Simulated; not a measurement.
# CdGa2Se4 (I-4): a sound gap and some common mistakes

A sound LDA run on CdGa2Se4 (I-4) is set beside faulty ones.

Method: DFT, LDA, plane waves, PAW; PAW set soft_1.

## 1. Starting point

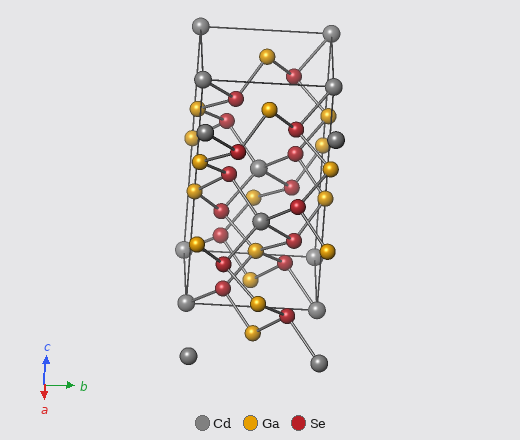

Start, viewed slightly off an axis; cadmium grey, gallium orange, selenium red. 2×1×1 cells are drawn. This picture shows the conventional cell, with its axes. Bonds to atoms that aren't drawn are left out. Some periodic images of atoms are drawn too.

Geometry: measured cell, ions relaxed with LDA. The runs that relaxed it are not among those shown.

## 2. The sound run: LDA bands

The cheap functional maps the bands first; the places of the edges decide which points the dearer methods must see.

input.yaml reads:

```yaml
crystal:
  lattice:
    - [-2.8715, 2.8715, 5.365]
    - [2.8715, -2.8715, 5.365]
    - [2.8715, 2.8715, -5.365]
  atoms:
    - { symbol: Cd, position: [0.0, 0.0, 0.0] }
    - { symbol: Ga, position: [0.75, 0.25, 0.5] }
    - { symbol: Ga, position: [0.5, 0.5, 0.0] }
    - { symbol: Se, position: [0.3968223947, 0.4127217185, 0.5321185267] }
    - { symbol: Se, position: [0.5872782815, 0.1193968083, -0.0158993237] }
    - { symbol: Se, position: [0.8806031917, 0.864703868, 0.4678814733] }
    - { symbol: Se, position: [0.135296132, 0.6031776053, 1.0158993237] }
kpoints:
  mp_grid: { grid: [6, 6, 6] }
  band_path:
    path:
      - [[0.0, 0.0, 0.0], [0.0, 0.0, 0.5], [0.25, 0.25, 0.25], [0.0, 0.5, 0.0], [0.0, 0.0, 0.0], [0.5, 0.5, -0.5], [0.32161734, 0.67838266, -0.32161734]]
      - [[-0.32161734, 0.32161734, 0.32161734], [0.0, 0.0, 0.0]]
      - [[0.0, 0.0, 0.5], [-0.14323468, 0.14323468, 0.5]]
      - [[0.5, 0.5, -0.14323468], [0.5, 0.5, -0.5]]
    npoints: 10
hamiltonian:
  xc: lda
  pseudopotentials: { kind: paw, paw: { folder: soft_1 }, xc_functional: pbe }
scf:
  occupations: { method: fermi_dirac, width: 0.02 }
  n_extra_bands: 6
output:
  eigenvalues: true
  forces: true
  stress: true
  write_density: true
  write_potential: true
  elf: true
  volumetric_format: npy
```

The run is started by

```sh
> dft run input.yaml --threads 2 --pin off --max-ram 92160MiB --backend cuda --events-out ev --progress --plain --runs-dir out --devices 1 --max-vram 13GiB
```

Numbers of over 12 decimals in the logs are rounded to 6 here.

Log:

```text
scf.n_extra_bands = 6 over 55 filled bands (N_el = 110.0): the run solves 61 bands
GPUs: using 1 of 1 available (devices: 1).
Engine: dft, x86_64-unknown-linux-gnu
Pseudopotentials: kind: paw
Pseudopotential: Cd, paw, valence charge 20, recommended cutoff 420 eV (normal), soft_1/Cd.paw
Pseudopotential: Ga, paw, valence charge 13, recommended cutoff 420 eV (normal), soft_1/Ga.paw
Pseudopotential: Se, paw, valence charge 16, recommended cutoff 420 eV (normal), soft_1/Se.paw
Functional definition: SPW92
  exchange = slater_x
  correlation = pw_c
device memory: the entry about to start is reckoned to put 4.0 GiB on a device that reports 42.9 GiB free (of which the cap on the GPU budget leaves the run 13.0 GiB)
GPU FFT provider: cuFFT
GPU libraries: cuBLAS 13.8.2, cuFFT 12.4.0, cuSOLVER 12.3.4
Crystal: 7 atoms, lattice volume = 176.949 Å³
Basis set: ecut = 420 eV, 3457 PW (Γ)
Bands: 61, of which v1, the nominal top of the filled ones, is band 55 counted from 1 (54 counted from 0)
Symmetry: 4 space group operations
Space group: I-4 (ITA 82), of the structure as read, at distance tolerance 5.6e-5 Å
k-points: 36 of 216 (time reversal used)
Non-local potential: Cd, projectors of the file, l = 0: 3, l = 1: 2, l = 2: 2, l = 3: 1
Non-local potential: Ga, projectors of the file, l = 0: 2, l = 1: 2, l = 2: 3, l = 3: 1
Non-local potential: Se, projectors of the file, l = 0: 2, l = 1: 2, l = 2: 3, l = 3: 1
PAW form: soft (Blöchl's): semilocal exchange-correlation on the pseudo side does not see the compensation charge
PAW frozen core: Cd, regenerated for the run's functional, and the local potential with it (the file was generated under x = pbe(κ = 0.804, μ = 0.219515), c = pbe(β = 0.066725))
PAW frozen core: Ga, regenerated for the run's functional, and the local potential with it (the file was generated under x = pbe(κ = 0.804, μ = 0.219515), c = pbe(β = 0.066725))
PAW frozen core: Se, regenerated for the run's functional, and the local potential with it (the file was generated under x = pbe(κ = 0.804, μ = 0.219515), c = pbe(β = 0.066725))
PAW one-centre angular grid: Cd, 590 points (default); XC on 64 Gauss nodes
PAW one-centre angular grid: Ga, 590 points (default); XC on 64 Gauss nodes
PAW one-centre angular grid: Se, 590 points (default); XC on 64 Gauss nodes
Initial density: superposition of atomic densities (chi_scale 0.1, normalization cell, long waves kept (reshape's long-wave potential 0.03 eV rms))
Initial wavefunctions: pseudopotential atomic-orbital guess
GPU buffer pool allocated for 91125 grid points (all kernels)
GPU transforms: local potential and band sums: pruned to the plane-wave sphere, on 45×45×45
Functional: x = slater, c = lda
[...]
SCF iter   5: F=—  HF=-37068.981647 eV  |F-HF|=—  |Δ(HF+E_count)|=   1.60e-3  Δρ=8.89e-4  dr2=1.85e-3  ethr=8.04e-6  ⟨swp⟩=2.0  Hψ=3561  notcnv=0  defer=57
SCF iter   6: F=—  HF=-37068.982081 eV  |F-HF|=—  |Δ(HF+E_count)|=   4.34e-4  Δρ=2.60e-4  dr2=1.71e-4  ethr=1.69e-6  ⟨swp⟩=2.0  Hψ=3279  notcnv=0  defer=57
SCF iter   7: F=—  HF=-37068.981532 eV  |F-HF|=—  |Δ(HF+E_count)|=   5.49e-4  Δρ=6.35e-5  dr2=8.87e-6  ethr=1.55e-7  ⟨swp⟩=2.6  Hψ=4169  notcnv=0  defer=57
SCF iter   8: F=—  HF=-37068.982175 eV  |F-HF|=—  |Δ(HF+E_count)|=   6.44e-4  Δρ=2.45e-5  dr2=9.87e-7  ethr=8.07e-9  ⟨swp⟩=2.0  Hψ=3979  notcnv=0  defer=57
SCF iter   9: F=-37068.982175 eV  HF=-37068.982175 eV  |F-HF|=1.21e-9  |Δ(HF+E_count)|=   8.14e-7  Δρ=6.38e-6  dr2=7.56e-8  ethr=9.09e-11  ⟨swp⟩=13.0  Hψ=19080  notcnv=0
SCF 1 converged in 9 iterations: F = -37068.982175 eV  dr2 = 7.56e-8
[...]
device memory: the entry about to start is reckoned to put 3.0 GiB on a device that reports 43.2 GiB free (of which the cap on the GPU budget leaves the run 13.0 GiB)
NSCF: frozen V_eff on 94 k-points
SCF converged after 9 iterations
Free energy (F): -37068.982175 eV
Harris-Foulkes:  -37068.982175 eV  (|F-HF|=1.21e-9)
Internal energy: -37068.982175 eV  (E = F + TS)
E sigma→0 (E₀):  -37068.982175 eV
Fermi energy:    7.095928 eV
--- Per-component energies (eV) ---
  E_band       = -2271.707412
  E_kinetic    = 1109.645262
  E_local      = -18086.618155  (includes V_loc(G=0)·N_el)
  E_nonlocal   = -1455.712907
  E_hartree    = 9495.449043
  E_xc         = -620.050780
  E_vxc        = -670.239564  (∫ρ·V_xc dr)
  E_paw        = -15979.521368  (= ΣΔE_a)
  E_vpaw       = -2159.659051  (= ΣTr[D̂ρ^β])
  E_aug_tail   = -0.001662  (compensation charges beyond the density's cutoff)
  E_ewald      = -11545.264579
  E_core_change = 13.092972  (= ΣΔE_core)
  E_smearing   = -0.000000  (= −TS)
  E_closure    = -0.000000  (closes the sum)
  Σ components = -37068.982175   (vs F -37068.982175, Δ=0.00e0)
--- Forces (eV/Å), atoms counted from 1 ---
  atom   1  Cd     0.00000000    -0.00000000     0.00000000
  atom   2  Ga    -0.00000000    -0.00000000     0.00000000
  atom   3  Ga    -0.00000000    -0.00000000     0.00000000
  atom   4  Se     0.00005731    -0.00026425     0.00019059
  atom   5  Se    -0.00026425    -0.00005731    -0.00019059
  atom   6  Se    -0.00005731     0.00026425     0.00019059
  atom   7  Se     0.00026425     0.00005731    -0.00019059
  max |Σ_I F_I| component: 9.76e-18 eV/Å
--- Stress (GPa, compression-positive) ---
       -1.571873       0.000000      -0.000000
       -0.000000      -1.571873      -0.000000
       -0.000000      -0.000000      -1.365624
  P = ⅓ Tr σ = -1.5031 GPa (-15.031 kbar)
--- Band table (eV; the first three rows and the last of 36) ---
  k-point 0: bands = [... 51 lower, 4.6532, 6.3060, 6.4449, 6.4449, 7.7319, 9.3191, 9.3864, 11.3156, ... 2 higher]
  k-point 1: bands = [... 51 lower, 4.9554, 5.3768, 6.0580, 6.3691, 8.7676, 9.3999, 10.2673, 10.6482, ... 2 higher]
  k-point 2: bands = [... 51 lower, 5.2007, 5.3629, 5.8658, 6.1768, 9.2234, 9.4224, 9.8396, 10.9911, ... 2 higher]
  k-point 35: bands = [... 51 lower, 5.1136, 5.1136, 5.5931, 5.5931, 8.9137, 9.0673, 9.3495, 9.3495, ... 2 higher]
```

Run time: 13 s. Hardware: 1 × NVIDIA H100 80GB HBM3 (shared by 6 runs) with 2 threads of AMD EPYC 7R13 (Zen 3), shared host; peak memory 1.1 GiB; 14 s of CPU time.

The column dr2 measures how far the density is from self-consistency, as an energy; F and HF (Harris–Foulkes) agree once it is small.

This step gave:

| Item | Value |
| --- | --- |
| pressure | -1.503 GPa |
| filled bands | 55 |
| gap | 1.287 eV |
| valence top at | Γ |
| conduction bottom at | Γ |
| least direct gap | 1.287 eV |

The gap is direct, at Γ.

## 3. Faulty input 1

input.yaml, the sections that differ from step 2:

```yaml
kpoints:
  mp_grid: { grid: [6, 6, 6] }
  band_path:
    path:
      - [0.0, 0.0, 0.0]
      - [0.0, 0.0, 0.5]
      - [0.25, 0.25, 0.25]
      - [0.0, 0.5, 0.0]
      - [0.5, 0.5, -0.5]
      - [0.32161734, 0.67838266, -0.32161734]
      - [-0.32161734, 0.32161734, 0.32161734]
      - [-0.14323468, 0.14323468, 0.5]
    npoints: 1
scf:
  occupations: { method: fermi_dirac, width: 0.05 }
  n_extra_bands: 6
  max_iter: 60
total_charge: 1
# crystal, hamiltonian, output: as in step 2
```

Log:

```text
[...]
GPUs: using 1 of 1 available (devices: 1).
[...]
GPU FFT provider: cuFFT
GPU libraries: cuBLAS 13.8.2, cuFFT 12.4.0, cuSOLVER 12.3.4
Crystal: 7 atoms, lattice volume = 176.949 Å³
Basis set: ecut = 420 eV, 3457 PW (Γ)
Bands: 61, of which v1, the nominal top of the filled ones, is band 55 counted from 1 (54 counted from 0)
Symmetry: 4 space group operations
[...]
k-points: 36 of 216 (time reversal used)
[...]
GPU buffer pool allocated for 91125 grid points (all kernels)
[...]
SCF iter   1: F=—  HF=-37079.080813 eV  |F-HF|=—  |Δ(HF+E_count)|=         —  Δρ=7.55e-2  dr2=9.88e0  ethr=3.10e-3  ⟨swp⟩=6.0  Hψ=7907  notcnv=0
[...]
SCF iter   9: F=-37075.187079 eV  HF=-37075.187079 eV  |F-HF|=2.34e-8  |Δ(HF+E_count)|=   9.42e-8  Δρ=3.78e-6  dr2=1.80e-8  ethr=9.17e-11  ⟨swp⟩=16.6  Hψ=24638  notcnv=0
SCF 1 converged in 9 iterations: F = -37075.187079 eV  dr2 = 1.80e-8
[...]
NSCF: frozen V_eff on 8 k-points
SCF converged after 9 iterations
Free energy (F): -37075.187079 eV
[...]
Internal energy: -37075.138190 eV  (E = F + TS)
E sigma→0 (E₀):  -37075.162634 eV
Entropy (-TS):   -0.048889 eV (-6.984 meV/atom)
Fermi energy:    6.040467 eV
[...]
--- Forces (eV/Å), atoms counted from 1 ---
  atom   1  Cd     0.00000000    -0.00000000     0.00000000
  atom   2  Ga     0.00000000    -0.00000000     0.00000000
  atom   3  Ga     0.00000000     0.00000000     0.00000000
  atom   4  Se     0.02439249    -0.20189893     0.02121737
  atom   5  Se    -0.20189893    -0.02439249    -0.02121737
  atom   6  Se    -0.02439249     0.20189893     0.02121737
  atom   7  Se     0.20189893     0.02439249    -0.02121737
  max |Σ_I F_I| component: 3.47e-18 eV/Å
--- Stress (GPa, compression-positive) ---
       -1.467004       0.000002      -0.000000
       -0.000002      -1.467004      -0.000000
       -0.000000      -0.000000      -1.462891
  P = ⅓ Tr σ = -1.4656 GPa (-14.656 kbar)
--- Band table (eV; the first three rows and the last of 36) ---
  k-point 0: bands = [... 51 lower, 4.5990, 6.2060, 6.3310, 6.3310, 7.7427, 9.3572, 9.4989, 11.2693, ... 2 higher]
  k-point 1: bands = [... 51 lower, 4.8978, 5.3046, 5.9619, 6.2558, 8.7397, 9.4667, 10.3135, 10.6415, ... 2 higher]
  k-point 2: bands = [... 51 lower, 5.1343, 5.2903, 5.7696, 6.0639, 9.2049, 9.4218, 9.8710, 11.0531, ... 2 higher]
  k-point 35: bands = [... 51 lower, 5.0501, 5.0501, 5.5009, 5.5009, 8.9441, 9.0948, 9.4664, 9.4664, ... 2 higher]
```

The job ended after 14 s (1 × NVIDIA H100 80GB HBM3 (shared by 6 runs) with 2 threads; peak memory 1.1 GiB; 16 s of CPU time).

It printed:

- Fermi energy: 6.040 eV
- pressure: -1.466 GPa

What is wrong here?

The run ended normally, though the input holds a fault or crude settings.

The fault: a charged cell. The added or removed charge fills or empties states, and the cell is no longer the neutral crystal; it is another system.

(Continued in part 2 of 2.)

[Paths, hosts, dates, memory and timing lines, banners, echoed tables and standing remarks are left out of the program output.]

[Logs are printed without paths, hosts, clocks, repeated set-up lines and the standing remarks that a program may print on its own settings, such as how far it seeks lower states.]

[Runs of the session that timed out or met a known fault of the program may be left out.]

[Cells called generated may have been cut or substituted from an entry of the Crystallography Open Database or the Materials Project.]

[Hosts, paths, dates, database ids (printed as entryN), source tags and the programs' standing remarks are cut or masked in the printed files.]
